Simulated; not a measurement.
# Which axis? Three views of Ba₂HfS₄

Ba₂HfS₄, tetragonal, space group I4/mmm (No. 139), a = 4.964 Å and c = 15.796 Å. This is the relaxed structure, by PBE.

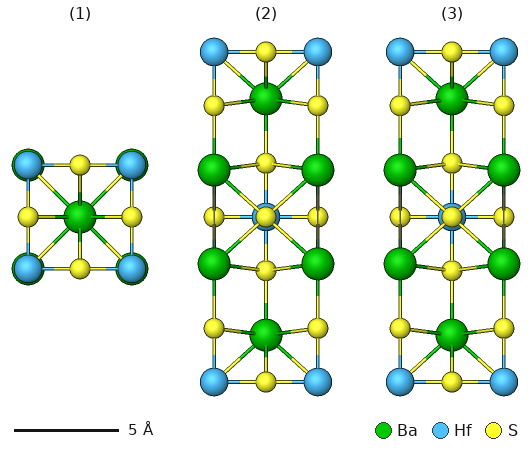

## Exercises

1. Which panel looks down c?

## Answers

1. Panel (1). Down c the outline of a tetragonal cell is a square, 4.96 Å on a side. The other two show rectangles of 4.96 by 15.80 Å.

Atoms that lie behind one another merge in such a view: the 41 balls drawn show at 21 places down a, 21 places down b and 9 places down c.

The run says nothing on whether this crystal structure is the stable one.

Run time: 1.8 min on 1 thread of Intel Xeon Platinum 8259CL at 2.50GHz (Skylake/Cascade Lake), shared host (cell relaxation, PBE, Ba2HfS4, 7 atoms, k-mesh 8×8×8, cutoff 420 eV).
